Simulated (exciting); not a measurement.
## Energy of TiTc along an even scaling of the cell

System: TiTc (2 atoms in the cell).
Method: Kohn-Sham DFT of a periodic cell, PBEsol, all-electron LAPW+lo, shipped species files, no spin polarisation (exciting sodium).

The 7 runs differ only in the geometry, by an even scaling of the cell at fixed fractional positions. The structure derives from an entry of the Crystallography Open Database.

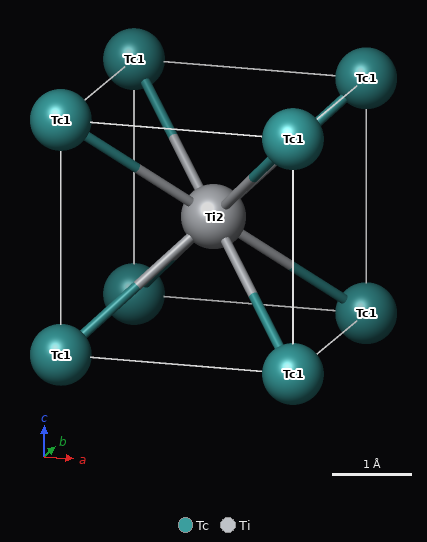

Figure 1. The structure of run 4 (ball-and-stick view of the cell of the calculation, seen slightly off an axis; atoms are numbered from 1 in the order of the input). An atom can appear more than once, as a periodic image.

**Input of run 4**
```
<input>
  <title>TiTc</title>
  <structure speciespath="./" tshift="false">
    <crystal scale="1">
      <basevect>5.877048247586 0.000000000000 0.000000000000</basevect>
      <basevect>0.000000000000 5.877048247586 0.000000000000</basevect>
      <basevect>0.000000000000 0.000000000000 5.877048247586</basevect>
    </crystal>
    <species speciesfile="Tc.xml" rmt="2.3">
      <atom coord="0.000000000000 0.000000000000 0.000000000000"/>
    </species>
    <species speciesfile="Ti.xml" rmt="2">
      <atom coord="0.500000000000 0.500000000000 0.500000000000"/>
    </species>
  </structure>
  <groundstate do="fromscratch" ngridk="9 9 9" rgkmax="9" gmaxvr="14" lmaxapw="10" lmaxmat="10" lmaxvr="8" xctype="GGA_PBE_SOL" stype="Fermi Dirac" swidth="0.00183747" nempty="18" ValenceRelativity="iora*" epsengy="1e-05" epspot="1e-05" maxscl="60" tforce="true" outputlevel="normal"/>
</input>
```

Command:
```bash
OMP_NUM_THREADS=1 exciting_smp
```

Run 6 has the same physical settings and fractional positions; its lattice vectors (Å) are:
```
   3.150926    0.000000    0.000000
   0.000000    3.150926    0.000000
   0.000000    0.000000    3.150926
```

**Results, with one run withheld**

```tsv
run	volume per atom (Å³)	free energy per atom, from the lowest run given (meV)
1	14.138	5.11
2	14.439	0.00
3	14.739	3.62
4	15.040	14.99
5	15.341	33.45
6	15.642	?
7	15.943	88.65
```

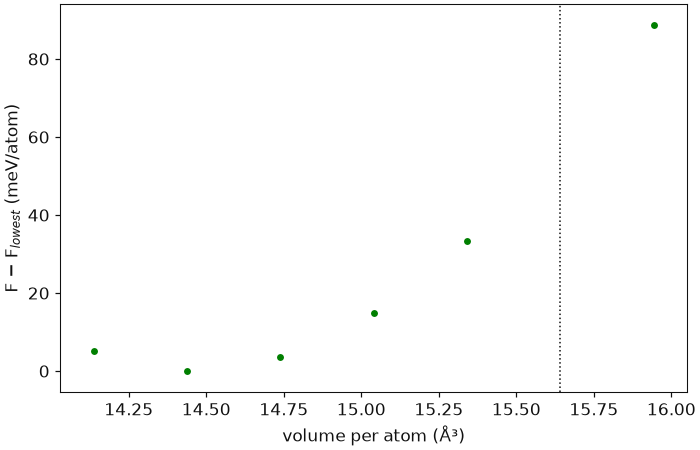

Figure 2. Free energy per atom of the runs given; the dotted line marks run 6.

Fit the runs given and predict run 6.

A cubic polynomial in V^(−2/3) (the Birch–Murnaghan form), fitted to the 6 runs given, misses them by at most 0.02 meV per atom. With x = V^(−2/3) − 0.16500 Å⁻², it reads F = 9.5803 − 5493.8 x + 7.8582e+05 x² + 3.5336e+05 x³ (meV per atom). At run 6 it gives 58.21 meV per atom, and the run itself gives 58.19. The fit has its minimum at 14.459 Å³ per atom, where V d²F/dV² gives 221 GPa: the bulk modulus at this level, since symmetry fixes the shape and the positions.

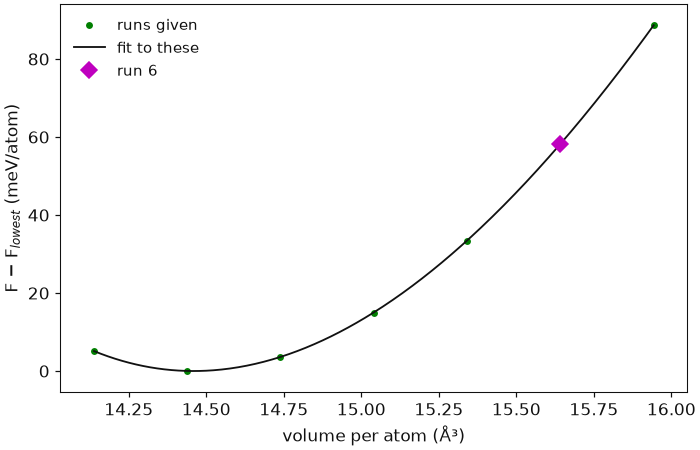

Figure 3. The fit and the withheld run.

**Some lines of the output (run 6)**
```
[...]
 DOS at Fermi energy (states/Ha/cell)       :        34.67463169
 Absolute change in total energy   (target) :  0.672634E-04  ( 0.100000E-04)
 Total energy                               :     -5137.35596773
 DOS at Fermi energy (states/Ha/cell)       :        34.67463728
 Absolute change in total energy   (target) :  0.147770E-04  ( 0.100000E-04)
 Total energy                               :     -5137.35596603
 Fermi energy                               :         0.41300243
 DOS at Fermi energy (states/Ha/cell)       :        34.67463155
 Absolute change in total energy   (target) :  0.170421E-05  ( 0.100000E-04)
 Total energy                               :     -5137.35596587
 DOS at Fermi energy (states/Ha/cell)       :        34.67462958
 Absolute change in total energy   (target) :  0.156288E-06  ( 0.100000E-04)
 Total energy                               :     -5137.35596547
 DOS at Fermi energy (states/Ha/cell)       :        34.67463010
```

Wall-clock times with 2 atoms in the input: PBEsol equation of state (6 runs), 95 s to 2 min each; PBEsol single point, 1.8 min. They ran on one thread of Arm Neoverse V1. Each time covers all that its run computed. The hosts were shared with other jobs.
